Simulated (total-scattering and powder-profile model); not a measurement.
# Thermal motion in the pair distribution function of In₂GaAs₃

In₂GaAs₃ (space group I4̄m2, No. 119), with a = 4.280 Å and c = 18.120 Å (computed by DFT). G(r) was computed for neutrons from the same positions with three strengths of thermal motion, and cut at Q = 30 Å⁻¹.

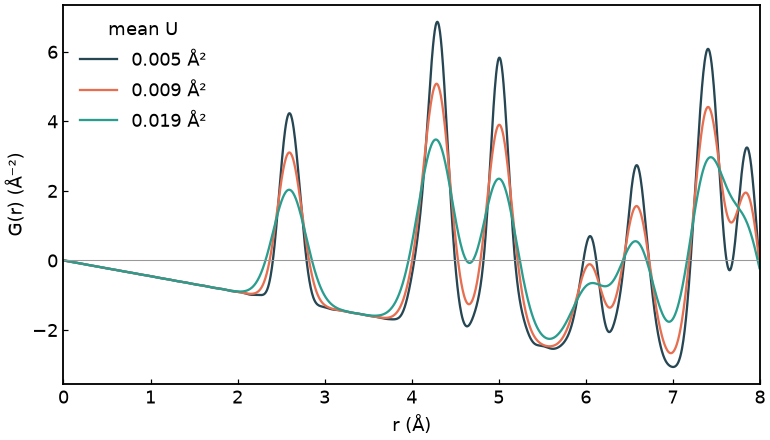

The highest peak shown, at 4.29 Å, sinks from 6.9 to 3.5 Å⁻² as the mean square displacement of the atoms (along one direction) goes from 0.005 to 0.019 Å². A pair's distance spreads by the displacements of both atoms, so its peak has the variance Uᵢ + Uⱼ; the number of pairs, and with it the area, stays. The model lets near neighbours move partly together, which keeps the first peaks sharper than the far ones. Whether In₂GaAs₃ takes this structure at room conditions isn't tested here.
